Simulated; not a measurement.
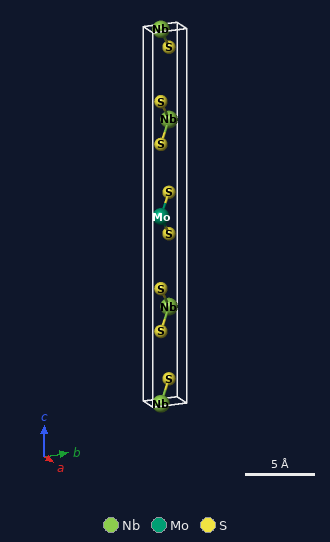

Fig. 1: The input geometry (ball-and-stick view of the cell of the calculation, seen slightly off an axis). An atom can appear more than once, as a periodic image. Near neighbours in the periodic cell (some may lie outside the picture): Nb has 6 S at 2.48 Å; Mo has 6 S at 2.44 Å; S has 3 Nb at 2.48 Å; S has 3 Mo at 2.44 Å.

## Nb3MoS8: geometry relaxation (part 1 of 2)

The run: geometry relaxation of Nb3MoS8 (12 atoms in the cell). Method and program: DFT PBE, scalar-relativistic, plane waves, PAW, no spin polarisation.

The structure was made by a generator, so it may or may not be a known phase.

**The input**
```yaml
crystal:
  lattice:
    - [3.3083288944, 0.0, 0.0]
    - [-1.6541644472, 2.8650968666, 0.0]
    - [0.0, 0.0, 27.5396344996]
  atoms:
    - { symbol: Nb, position: [0.6666666667, 0.3333333333, 0.0] }
    - { symbol: Nb, position: [0.3333333333, 0.6666666667, 0.2501750795] }
    - { symbol: Nb, position: [0.3333333333, 0.6666666667, 0.7498249205] }
    - { symbol: Mo, position: [0.6666666667, 0.3333333333, 0.5] }
    - { symbol: S, position: [0.6666666667, 0.3333333333, 0.1930229195] }
    - { symbol: S, position: [0.6666666667, 0.3333333333, 0.6926042524] }
    - { symbol: S, position: [0.3333333333, 0.6666666667, 0.0571879521] }
    - { symbol: S, position: [0.3333333333, 0.6666666667, 0.5553004095] }
    - { symbol: S, position: [0.6666666667, 0.3333333333, 0.3073957476] }
    - { symbol: S, position: [0.6666666667, 0.3333333333, 0.8069770805] }
    - { symbol: S, position: [0.3333333333, 0.6666666667, 0.9428120479] }
    - { symbol: S, position: [0.3333333333, 0.6666666667, 0.4446995905] }
basis:
  ecutwfc: 420
kpoints:
  mp_grid: { grid: [12, 12, 2] }
hamiltonian:
  xc: pbe
scf:
  occupations: { method: fermi_dirac, width: 0.15 }
output:
  forces: true
  stress: true
  eigenvalues: true
  write_density: true
  write_potential: true
  elf: true
  volumetric_format: npy
relax:
  adjacent_minimum: "off"
  f_tol: 0.001
  max_steps: 60
  cell: { stress_tol: 0.01 }
```

Run as:
```bash
dft run input.yaml --threads 4 --pin off --max-ram 8192MiB --backend cpu --events-out ev --progress --plain --runs-dir out
```

**The program's output**
```
band count auto-derived: 65 (N_el = 101.0; filled up to band 51; 63 by the electrons, moments and atoms)
Engine: dft, x86_64-unknown-linux-gnu
Pseudopotentials: kind: paw
Pseudopotential: Nb, paw, valence charge 13, recommended cutoff 420 eV (normal), Nb.paw
Pseudopotential: Mo, paw, valence charge 14, recommended cutoff 420 eV (normal), Mo.paw
Pseudopotential: S, paw, valence charge 6, recommended cutoff 420 eV (normal), S.paw
Functional definition: PBE
  parameter kappa = 0.804
  parameter beta = 0.06672455060314922
  exchange = pbe_x(kappa = kappa, mu = beta*pi^2/3)
  correlation = pbe_c(beta = beta)
Crystal: 12 atoms, lattice volume = 261.039 Å³
Basis set: ecut = 420 eV, 5205 PW (Γ), exchange–correlation on 48×48×384 points (8 copies of the dense FFT grid, shifted against one another)
Bands: 65, of which v1, the nominal top of the filled ones, is band 51 counted from 1 (50 counted from 0)
Symmetry: 12 space group operations
Space group: P-6m2 (ITA 187), of the structure as read, at distance tolerance 6.4e-5 Å
k-points: 38 of 288 (time reversal used)
Non-local potential: Nb, projectors of the file, l = 0: 3, l = 1: 2, l = 2: 2, l = 3: 1
Non-local potential: Mo, projectors of the file, l = 0: 3, l = 1: 2, l = 2: 2, l = 3: 1
Non-local potential: S, projectors of the file, l = 0: 2, l = 1: 2, l = 2: 2
PAW form: soft (Blöchl's): semilocal exchange-correlation on the pseudo side does not see the compensation charge
PAW one-centre angular grid: Nb, 590 points (default); XC on 64 Gauss nodes
PAW one-centre angular grid: Mo, 590 points (default); XC on 64 Gauss nodes
PAW one-centre angular grid: S, 110 points (default); XC on 64 Gauss nodes
Initial density: superposition of atomic densities (neutral atoms: chi_scale 0, normalization atom), corrected by the library's trained network
Initial wavefunctions: pseudopotential atomic-orbital guess
Functional: x = pbe(κ = 0.804, μ = 0.2195149727645171), c = pbe(β = 0.06672455060314922)
SCF iter   1: F=—  HF=-25841.661381 eV  |F-HF|=—  |Δ(HF+E_count)|=         —  Δρ=4.31e-3  dr2=4.33e-2  ethr=1.77e-3  ⟨swp⟩=7.6  Hψ=10843  notcnv=0
preconditioner: auto → LDOS  [metal: Δε(μ)=0.017 eV  Ē_g=7.738 eV  σ=0.150 eV  W_gap=0.03  n_scr=62 (ndim 8)  ℏωp=19.1 eV  f_vac=0.125  D(μ)=6.44/eV (n_scr^D=18)  β→1.0]
SCF iter   2: F=—  HF=-25841.682557 eV  |F-HF|=—  |Δ(HF+E_count)|=   2.12e-2  Δρ=1.36e-3  dr2=9.48e-3  ethr=4.28e-5  ⟨swp⟩=2.0  Hψ=3870  notcnv=0
SCF iter   3: F=—  HF=-25841.685822 eV  |F-HF|=—  |Δ(HF+E_count)|=   3.27e-3  Δρ=2.07e-3  dr2=3.07e-2  ethr=9.39e-6  ⟨swp⟩=2.0  Hψ=4260  notcnv=0  recentre
SCF iter   4: F=—  HF=-25841.681792 eV  |F-HF|=—  |Δ(HF+E_count)|=   4.03e-3  Δρ=4.69e-4  dr2=1.04e-3  ethr=9.39e-6  ⟨swp⟩=2.0  Hψ=4243  notcnv=0
SCF iter   5: F=—  HF=-25841.681779 eV  |F-HF|=—  |Δ(HF+E_count)|=   1.30e-5  Δρ=1.16e-4  dr2=2.95e-5  ethr=1.03e-6  ⟨swp⟩=2.0  Hψ=3313  notcnv=0
SCF iter   6: F=—  HF=-25841.681848 eV  |F-HF|=—  |Δ(HF+E_count)|=   6.92e-5  Δρ=4.59e-5  dr2=9.19e-6  ethr=2.92e-8  ⟨swp⟩=2.0  Hψ=3796  notcnv=0
SCF iter   7: F=—  HF=-25841.681847 eV  |F-HF|=—  |Δ(HF+E_count)|=   1.49e-6  Δρ=1.08e-5  dr2=2.36e-7  ethr=9.10e-9  ⟨swp⟩=2.0  Hψ=4131  notcnv=0
SCF iter   8: F=-25841.681847 eV  HF=-25841.681847 eV  |F-HF|=9.62e-9  |Δ(HF+E_count)|=   1.86e-7  Δρ=2.83e-6  dr2=1.54e-8  ethr=9.90e-11  ⟨swp⟩=10.1  Hψ=17090  notcnv=0
SCF 1 converged in 8 iterations: F = -25841.681847 eV  dr2 = 1.54e-8
  greatest PAW one-centre occupation: 0.998 electrons in one spin orbital (limit 2), on the Mo atom at site 3 (counted from 0), in its partial waves of l = 0
relax step   1: F+E_penalty+E_count = -25841.68184697 eV  Δ(F+E_penalty+E_count) = +0.000e0 eV  max|allowed force component| = 1.244e-2 eV/Å  Δτ_max = 0.0000 Å  P = +0.122 GPa  Ω = 261.039 Å³  (8 SCF iters, dr2 threshold 1.00e-7 eV, accepted)
Crystal: 12 atoms, lattice volume = 262.041 Å³
Initial density: handed on by an earlier stage of this run
Initial wavefunctions: those handed on with the density
iter 1 solved again at ethr=4.74e-5 eV; its pass at ethr=3.10e-3 eV (dr2=4.79e-2 eV) is discarded
SCF iter   1: F=—  HF=-25841.682529 eV  |F-HF|=—  |Δ(HF+E_count)|=         —  Δρ=8.16e-4  dr2=4.75e-2  ethr=4.74e-5  ⟨swp⟩=1.0  Hψ=8228  notcnv=0
preconditioner: auto → LDOS  [metal: Δε(μ)=0.012 eV  Ē_g=7.718 eV  σ=0.150 eV  W_gap=0.02  n_scr=62 (ndim 8)  ℏωp=19.1 eV  f_vac=0.124  D(μ)=6.46/eV (n_scr^D=18)  β→1.0]
SCF iter   2: F=—  HF=-25841.681518 eV  |F-HF|=—  |Δ(HF+E_count)|=   1.01e-3  Δρ=3.93e-4  dr2=1.42e-3  ethr=4.70e-5  ⟨swp⟩=1.0  Hψ=2470  notcnv=0
SCF iter   3: F=—  HF=-25841.681390 eV  |F-HF|=—  |Δ(HF+E_count)|=   1.28e-4  Δρ=2.28e-4  dr2=5.98e-4  ethr=1.41e-6  ⟨swp⟩=2.0  Hψ=3554  notcnv=0
SCF iter   4: F=—  HF=-25841.681321 eV  |F-HF|=—  |Δ(HF+E_count)|=   6.98e-5  Δρ=1.61e-4  dr2=1.86e-4  ethr=5.92e-7  ⟨swp⟩=2.0  Hψ=3462  notcnv=0
SCF iter   5: F=—  HF=-25841.681297 eV  |F-HF|=—  |Δ(HF+E_count)|=   2.41e-5  Δρ=3.05e-5  dr2=6.63e-6  ethr=1.84e-7  ⟨swp⟩=2.0  Hψ=3289  notcnv=0
SCF iter   6: F=—  HF=-25841.681325 eV  |F-HF|=—  |Δ(HF+E_count)|=   2.84e-5  Δρ=1.24e-5  dr2=4.92e-7  ethr=6.56e-9  ⟨swp⟩=2.0  Hψ=3350  notcnv=0
SCF iter   7: F=-25841.681325 eV  HF=-25841.681325 eV  |F-HF|=8.32e-9  |Δ(HF+E_count)|=   5.46e-8  Δρ=4.15e-6  dr2=5.41e-8  ethr=6.64e-11  ⟨swp⟩=10.6  Hψ=17132  notcnv=0
SCF 2 converged in 7 iterations: F = -25841.681325 eV  dr2 = 5.41e-8
relax step   2: F+E_penalty+E_count = -25841.68132502 eV  Δ(F+E_penalty+E_count) = +5.220e-4 eV  max|allowed force component| = 2.844e-2 eV/Å  Δτ_max = 0.0058 Å  P = -0.096 GPa  Ω = 262.041 Å³  energy of the carried Pulay correction = -7.779e-5 eV  (7 SCF iters, dr2 threshold 6.71e-8 eV, rejected (line search))
Crystal: 12 atoms, lattice volume = 261.386 Å³
iter 1 solved again at ethr=1.54e-5 eV; its pass at ethr=3.10e-3 eV (dr2=1.55e-2 eV) is discarded
SCF iter   1: F=—  HF=-25841.682387 eV  |F-HF|=—  |Δ(HF+E_count)|=         —  Δρ=4.61e-4  dr2=1.53e-2  ethr=1.54e-5  ⟨swp⟩=1.0  Hψ=8213  notcnv=0
preconditioner: auto → LDOS  [metal: Δε(μ)=0.025 eV  Ē_g=7.718 eV  σ=0.150 eV  W_gap=0.04  n_scr=62 (ndim 8)  ℏωp=19.1 eV  f_vac=0.122  D(μ)=6.51/eV (n_scr^D=18)  β→1.0]
SCF iter   2: F=—  HF=-25841.682059 eV  |F-HF|=—  |Δ(HF+E_count)|=   3.28e-4  Δρ=2.31e-4  dr2=3.97e-4  ethr=1.52e-5  ⟨swp⟩=1.0  Hψ=2470  notcnv=0
SCF iter   3: F=—  HF=-25841.682006 eV  |F-HF|=—  |Δ(HF+E_count)|=   5.31e-5  Δρ=1.38e-4  dr2=2.17e-4  ethr=3.93e-7  ⟨swp⟩=2.0  Hψ=3782  notcnv=0
SCF iter   4: F=—  HF=-25841.681982 eV  |F-HF|=—  |Δ(HF+E_count)|=   2.38e-5  Δρ=1.03e-4  dr2=7.21e-5  ethr=2.14e-7  ⟨swp⟩=2.0  Hψ=3410  notcnv=0
SCF iter   5: F=—  HF=-25841.682024 eV  |F-HF|=—  |Δ(HF+E_count)|=   4.25e-5  Δρ=2.39e-5  dr2=4.52e-6  ethr=7.13e-8  ⟨swp⟩=2.0  Hψ=3015  notcnv=0
SCF iter   6: F=—  HF=-25841.682012 eV  |F-HF|=—  |Δ(HF+E_count)|=   1.19e-5  Δρ=8.29e-6  dr2=2.74e-7  ethr=4.47e-9  ⟨swp⟩=2.0  Hψ=3213  notcnv=0
SCF iter   7: F=—  HF=-25841.682012 eV  |F-HF|=—  |Δ(HF+E_count)|=   5.32e-9  Δρ=2.43e-6  dr2=1.84e-8  ethr=2.72e-10  ⟨swp⟩=2.0  Hψ=4048  notcnv=0
SCF iter   8: F=—  HF=-25841.682012 eV  |F-HF|=—  |Δ(HF+E_count)|=   2.82e-9  Δρ=8.39e-7  dr2=1.61e-9  ethr=1.82e-11  ⟨swp⟩=2.0  Hψ=3444  notcnv=0
SCF iter   9: F=—  HF=-25841.682012 eV  |F-HF|=—  |Δ(HF+E_count)|=  8.00e-10  Δρ=2.21e-7  dr2=9.77e-11  ethr=1.59e-12  ⟨swp⟩=2.0  Hψ=3672  notcnv=0
SCF iter  10: F=—  HF=-25841.682012 eV  |F-HF|=—  |Δ(HF+E_count)|=  5.82e-11  Δρ=5.60e-8  dr2=9.40e-12  ethr=1.00e-12  ⟨swp⟩=1.0  Hψ=2470  notcnv=0
SCF iter  11: F=-25841.682012 eV  HF=-25841.682012 eV  |F-HF|=3.64e-12  |Δ(HF+E_count)|=  1.09e-11  Δρ=1.49e-8  dr2=5.70e-13  ethr=1.00e-12  ⟨swp⟩=6.1  Hψ=10239  notcnv=0
SCF 3 converged in 11 iterations: F = -25841.682012 eV  dr2 = 5.70e-13
relax step   3: F+E_penalty+E_count = -25841.68201244 eV  Δ(F+E_penalty+E_count) = -1.655e-4 eV  max|allowed force component| = 5.696e-3 eV/Å  Δτ_max = 0.0039 Å  P = +0.011 GPa  Ω = 261.386 Å³  energy of the carried Pulay correction = -2.693e-5 eV  (11 SCF iters, accepted)
Crystal: 12 atoms, lattice volume = 261.378 Å³
Basis set: ecut = 420 eV, 5193 PW (Γ), exchange–correlation on 48×48×384 points (8 copies of the dense FFT grid, shifted against one another)
iter 1 solved again at ethr=4.82e-7 eV; its pass at ethr=3.10e-3 eV (dr2=4.87e-4 eV) is discarded
SCF iter   1: F=—  HF=-25841.682000 eV  |F-HF|=—  |Δ(HF+E_count)|=         —  Δρ=1.91e-4  dr2=4.88e-4  ethr=4.82e-7  ⟨swp⟩=1.4  Hψ=8256  notcnv=0
preconditioner: auto → LDOS  [metal: Δε(μ)=0.018 eV  Ē_g=7.719 eV  σ=0.150 eV  W_gap=0.03  n_scr=62 (ndim 8)  ℏωp=19.1 eV  f_vac=0.122  D(μ)=6.49/eV (n_scr^D=18)  β→1.0]
SCF iter   2: F=—  HF=-25841.681985 eV  |F-HF|=—  |Δ(HF+E_count)|=   1.53e-5  Δρ=6.21e-5  dr2=1.89e-5  ethr=4.82e-7  ⟨swp⟩=1.9  Hψ=2675  notcnv=0
SCF iter   3: F=—  HF=-25841.682025 eV  |F-HF|=—  |Δ(HF+E_count)|=   3.99e-5  Δρ=2.71e-5  dr2=5.91e-6  ethr=1.87e-8  ⟨swp⟩=2.0  Hψ=3613  notcnv=0
SCF iter   4: F=—  HF=-25841.682019 eV  |F-HF|=—  |Δ(HF+E_count)|=   5.66e-6  Δρ=2.47e-5  dr2=4.30e-6  ethr=5.85e-9  ⟨swp⟩=2.0  Hψ=3716  notcnv=0
SCF iter   5: F=—  HF=-25841.682019 eV  |F-HF|=—  |Δ(HF+E_count)|=   4.83e-7  Δρ=1.03e-5  dr2=7.84e-7  ethr=4.26e-9  ⟨swp⟩=1.9  Hψ=2505  notcnv=0
SCF iter   6: F=—  HF=-25841.682019 eV  |F-HF|=—  |Δ(HF+E_count)|=   8.81e-8  Δρ=2.66e-6  dr2=4.05e-8  ethr=7.76e-10  ⟨swp⟩=2.0  Hψ=3227  notcnv=0
SCF iter   7: F=-25841.682019 eV  HF=-25841.682019 eV  |F-HF|=2.15e-10  |Δ(HF+E_count)|=   4.89e-9  Δρ=3.61e-7  dr2=4.84e-10  ethr=2.01e-12  ⟨swp⟩=6.3  Hψ=15161  notcnv=0
SCF 4 converged in 7 iterations: F = -25841.682019 eV  dr2 = 4.84e-10
relax step   4: F+E_penalty+E_count = -25841.68201868 eV  Δ(F+E_penalty+E_count) = -6.241e-6 eV  max|allowed force component| = 2.140e-3 eV/Å  Δτ_max = 0.0024 Å  P = +0.001 GPa  Ω = 261.378 Å³  energy of the carried Pulay correction = -2.634e-5 eV  (7 SCF iters, dr2 threshold 2.03e-9 eV, accepted)
Crystal: 12 atoms, lattice volume = 261.344 Å³
iter 1 solved again at ethr=1.87e-6 eV; its pass at ethr=3.10e-3 eV (dr2=1.88e-3 eV) is discarded
SCF iter   1: F=—  HF=-25841.682104 eV  |F-HF|=—  |Δ(HF+E_count)|=         —  Δρ=3.90e-4  dr2=1.90e-3  ethr=1.87e-6  ⟨swp⟩=1.6  Hψ=8275  notcnv=0
preconditioner: auto → LDOS  [metal: Δε(μ)=0.017 eV  Ē_g=7.719 eV  σ=0.150 eV  W_gap=0.03  n_scr=62 (ndim 8)  ℏωp=19.1 eV  f_vac=0.122  D(μ)=6.49/eV (n_scr^D=18)  β→1.0]
SCF iter   2: F=—  HF=-25841.682019 eV  |F-HF|=—  |Δ(HF+E_count)|=   8.43e-5  Δρ=1.26e-4  dr2=7.48e-5  ethr=1.87e-6  ⟨swp⟩=1.9  Hψ=2698  notcnv=0
SCF iter   3: F=—  HF=-25841.682031 eV  |F-HF|=—  |Δ(HF+E_count)|=   1.16e-5  Δρ=5.40e-5  dr2=2.23e-5  ethr=7.41e-8  ⟨swp⟩=2.0  Hψ=3635  notcnv=0
SCF iter   4: F=—  HF=-25841.682034 eV  |F-HF|=—  |Δ(HF+E_count)|=   2.82e-6  Δρ=4.99e-5  dr2=1.74e-5  ethr=2.21e-8  ⟨swp⟩=2.0  Hψ=3716  notcnv=0
SCF iter   5: F=—  HF=-25841.682033 eV  |F-HF|=—  |Δ(HF+E_count)|=   9.23e-7  Δρ=2.02e-5  dr2=2.87e-6  ethr=1.73e-8  ⟨swp⟩=1.9  Hψ=2581  notcnv=0
SCF iter   6: F=—  HF=-25841.682026 eV  |F-HF|=—  |Δ(HF+E_count)|=   7.28e-6  Δρ=4.76e-6  dr2=1.51e-7  ethr=2.84e-9  ⟨swp⟩=2.0  Hψ=3106  notcnv=0
SCF iter   7: F=—  HF=-25841.682026 eV  |F-HF|=—  |Δ(HF+E_count)|=   1.58e-8  Δρ=6.62e-7  dr2=1.92e-9  ethr=1.49e-10  ⟨swp⟩=2.0  Hψ=3402  notcnv=0
SCF iter   8: F=-25841.682026 eV  HF=-25841.682026 eV  |F-HF|=1.89e-10  |Δ(HF+E_count)|=  4.33e-10  Δρ=2.02e-7  dr2=2.16e-10  ethr=1.00e-12  ⟨swp⟩=7.2  Hψ=13425  notcnv=0
SCF 5 converged in 8 iterations: F = -25841.682026 eV  dr2 = 2.16e-10
relax step   5: F+E_penalty+E_count = -25841.68202552 eV  Δ(F+E_penalty+E_count) = -6.839e-6 eV  max|allowed force component| = 1.478e-3 eV/Å  Δτ_max = 0.0048 Å  P = -0.005 GPa  Ω = 261.344 Å³  energy of the carried Pulay correction = -2.370e-5 eV  (8 SCF iters, dr2 threshold 2.86e-10 eV, accepted)
Crystal: 12 atoms, lattice volume = 261.319 Å³
iter 1 solved again at ethr=7.05e-7 eV; its pass at ethr=3.10e-3 eV (dr2=7.12e-4 eV) is discarded
SCF iter   1: F=—  HF=-25841.682058 eV  |F-HF|=—  |Δ(HF+E_count)|=         —  Δρ=2.37e-4  dr2=7.15e-4  ethr=7.05e-7  ⟨swp⟩=1.4  Hψ=8223  notcnv=0
SCF iter   2: F=—  HF=-25841.682030 eV  |F-HF|=—  |Δ(HF+E_count)|=   2.89e-5  Δρ=7.68e-5  dr2=2.76e-5  ethr=7.05e-7  ⟨swp⟩=1.9  Hψ=2688  notcnv=0
SCF iter   3: F=—  HF=-25841.682037 eV  |F-HF|=—  |Δ(HF+E_count)|=   7.69e-6  Δρ=3.45e-5  dr2=8.94e-6  ethr=2.73e-8  ⟨swp⟩=2.0  Hψ=3635  notcnv=0
SCF iter   4: F=—  HF=-25841.682030 eV  |F-HF|=—  |Δ(HF+E_count)|=   7.71e-6  Δρ=3.00e-5  dr2=6.29e-6  ethr=8.85e-9  ⟨swp⟩=2.0  Hψ=3716  notcnv=0
SCF iter   5: F=—  HF=-25841.682029 eV  |F-HF|=—  |Δ(HF+E_count)|=   7.27e-7  Δρ=1.21e-5  dr2=1.01e-6  ethr=6.23e-9  ⟨swp⟩=1.9  Hψ=2604  notcnv=0
SCF iter   6: F=—  HF=-25841.682029 eV  |F-HF|=—  |Δ(HF+E_count)|=   1.14e-7  Δρ=2.75e-6  dr2=5.27e-8  ethr=1.00e-9  ⟨swp⟩=2.0  Hψ=3093  notcnv=0
SCF iter   7: F=—  HF=-25841.682029 eV  |F-HF|=—  |Δ(HF+E_count)|=   5.39e-9  Δρ=4.08e-7  dr2=6.68e-10  ethr=5.21e-11  ⟨swp⟩=2.0  Hψ=3407  notcnv=0
SCF iter   8: F=-25841.682029 eV  HF=-25841.682029 eV  |F-HF|=1.16e-10  |Δ(HF+E_count)|=  1.75e-10  Δρ=1.26e-7  dr2=1.32e-10  ethr=1.00e-12  ⟨swp⟩=7.0  Hψ=13036  notcnv=0
SCF 6 converged in 8 iterations: F = -25841.682029 eV  dr2 = 1.32e-10
relax step   6: F+E_penalty+E_count = -25841.68202866 eV  Δ(F+E_penalty+E_count) = -3.143e-6 eV  max|allowed force component| = 1.666e-3 eV/Å  Δτ_max = 0.0028 Å  P = -0.004 GPa  Ω = 261.319 Å³  energy of the carried Pulay correction = -2.176e-5 eV  (8 SCF iters, dr2 threshold 1.36e-10 eV, accepted)
Crystal: 12 atoms, lattice volume = 261.297 Å³
Basis set: ecut = 420 eV, 5191 PW (Γ), exchange–correlation on 48×48×384 points (8 copies of the dense FFT grid, shifted against one another)
iter 1 solved again at ethr=3.34e-7 eV; its pass at ethr=3.10e-3 eV (dr2=3.37e-4 eV) is discarded
SCF iter   1: F=—  HF=-25841.682056 eV  |F-HF|=—  |Δ(HF+E_count)|=         —  Δρ=1.63e-4  dr2=3.38e-4  ethr=3.34e-7  ⟨swp⟩=1.4  Hψ=8217  notcnv=0
SCF iter   2: F=—  HF=-25841.682041 eV  |F-HF|=—  |Δ(HF+E_count)|=   1.45e-5  Δρ=5.33e-5  dr2=1.32e-5  ethr=3.34e-7  ⟨swp⟩=1.9  Hψ=2689  notcnv=0
SCF iter   3: F=—  HF=-25841.682044 eV  |F-HF|=—  |Δ(HF+E_count)|=   2.67e-6  Δρ=2.71e-5  dr2=5.32e-6  ethr=1.31e-8  ⟨swp⟩=2.0  Hψ=3635  notcnv=0
SCF iter   4: F=—  HF=-25841.682031 eV  |F-HF|=—  |Δ(HF+E_count)|=   1.28e-5  Δρ=1.96e-5  dr2=2.71e-6  ethr=5.26e-9  ⟨swp⟩=2.0  Hψ=3684  notcnv=0
SCF iter   5: F=—  HF=-25841.682031 eV  |F-HF|=—  |Δ(HF+E_count)|=   3.15e-7  Δρ=7.58e-6  dr2=3.96e-7  ethr=2.68e-9  ⟨swp⟩=2.0  Hψ=2637  notcnv=0
SCF iter   6: F=—  HF=-25841.682031 eV  |F-HF|=—  |Δ(HF+E_count)|=   4.28e-8  Δρ=1.58e-6  dr2=1.82e-8  ethr=3.92e-10  ⟨swp⟩=2.0  Hψ=3139  notcnv=0
SCF iter   7: F=—  HF=-25841.682031 eV  |F-HF|=—  |Δ(HF+E_count)|=   1.59e-9  Δρ=2.84e-7  dr2=2.64e-10  ethr=1.81e-11  ⟨swp⟩=2.0  Hψ=3471  notcnv=0
SCF iter   8: F=-25841.682031 eV  HF=-25841.682031 eV  |F-HF|=5.09e-11  |Δ(HF+E_count)|=  7.64e-11  Δρ=1.02e-7  dr2=7.26e-11  ethr=1.00e-12  ⟨swp⟩=7.0  Hψ=12641  notcnv=0
SCF 7 converged in 8 iterations: F = -25841.682031 eV  dr2 = 7.26e-11
relax step   7: F+E_penalty+E_count = -25841.68203088 eV  Δ(F+E_penalty+E_count) = -2.220e-6 eV  max|allowed force component| = 7.848e-4 eV/Å  Δτ_max = 0.0019 Å  P = -0.001 GPa  Ω = 261.297 Å³  energy of the carried Pulay correction = -2.005e-5 eV  (8 SCF iters, dr2 threshold 1.74e-10 eV, accepted)
Initial wavefunctions: pseudopotential atomic-orbital guess (no wavefunctions were taken with the density)
iter 1 solved again at ethr=4.83e-7 eV; its pass at ethr=3.10e-3 eV (dr2=4.87e-4 eV) is discarded
SCF iter   1: F=—  HF=-25841.682051 eV  |F-HF|=—  |Δ(HF+E_count)|=         —  Δρ=8.87e-6  dr2=1.96e-8  ethr=4.83e-7  ⟨swp⟩=3.3  Hψ=16132  notcnv=0
eigensolver tolerance schedule: the retry pair's looser diagonalisation over-reported the residual by 24872.53 of it (diagonalisation noise at an unbounded share of the residual, at the tolerance the schedule requests for it); recorded, not acted on — ethr = c·dr2/N_el stays at c = 1.0e-1
SCF iter   2: F=—  HF=-25841.682046 eV  |F-HF|=—  |Δ(HF+E_count)|=   4.94e-6  Δρ=2.75e-6  dr2=4.28e-8  ethr=1.94e-11  ⟨swp⟩=4.0  Hψ=6890  notcnv=0
SCF iter   3: F=—  HF=-25841.682046 eV  |F-HF|=—  |Δ(HF+E_count)|=   1.20e-8  Δρ=1.14e-6  dr2=4.30e-9  ethr=1.94e-11  ⟨swp⟩=2.0  Hψ=3725  notcnv=0
SCF iter   4: F=—  HF=-25841.682046 eV  |F-HF|=—  |Δ(HF+E_count)|=   1.97e-9  Δρ=8.77e-7  dr2=6.02e-9  ethr=4.26e-12  ⟨swp⟩=2.0  Hψ=3750  notcnv=0
SCF iter   5: F=—  HF=-25841.682046 eV  |F-HF|=—  |Δ(HF+E_count)|=   8.54e-9  Δρ=5.23e-7  dr2=8.37e-10  ethr=4.26e-12  ⟨swp⟩=2.0  Hψ=3426  notcnv=0
SCF iter   6: F=—  HF=-25841.682046 eV  |F-HF|=—  |Δ(HF+E_count)|=   9.41e-9  Δρ=7.24e-8  dr2=1.42e-11  ethr=1.00e-12  ⟨swp⟩=2.0  Hψ=3660  notcnv=0
SCF iter   7: F=-25841.682046 eV  HF=-25841.682046 eV  |F-HF|=1.09e-11  |Δ(HF+E_count)|=  2.07e-10  Δρ=2.87e-8  dr2=1.85e-12  ethr=1.00e-12  ⟨swp⟩=6.5  Hψ=11148  notcnv=0
SCF 8 converged in 7 iterations: F = -25841.682046 eV  dr2 = 1.85e-12
relax step   8: F+E_penalty+E_count = -25841.68204620 eV  Δ(F+E_penalty+E_count) = -1.531e-5 eV  max|allowed force component| = 7.827e-4 eV/Å  Δτ_max = 0.0000 Å  P = -0.001 GPa  Ω = 261.297 Å³  stress off target by 1.28e-3 GPa  SCF on the basis re-selected at this cell (its energy is not comparable with the rows above)  (7 SCF iters)
```

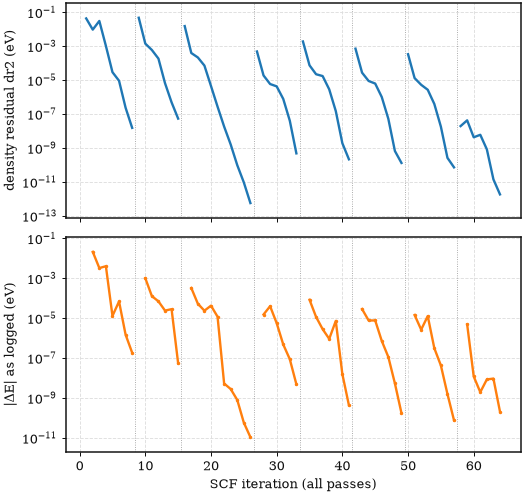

Fig. 2: Convergence of the self-consistent field: density residual dr2 and size of the energy change against the SCF iteration. The dotted lines part the SCF passes of the relaxation: geometry steps, rejected trials and re-solves on a re-selected basis. The 8 passes take 7 to 11 iterations each, 64 in all.

The PBE cell relaxation behind this (12 atoms in its input) took 4.4 min (wall time) on 4 threads of Intel Xeon at 2.5 GHz (Skylake/Cascade Lake), with a peak memory of 1 GiB. The host was shared, so the time is rough. The program was a development build.
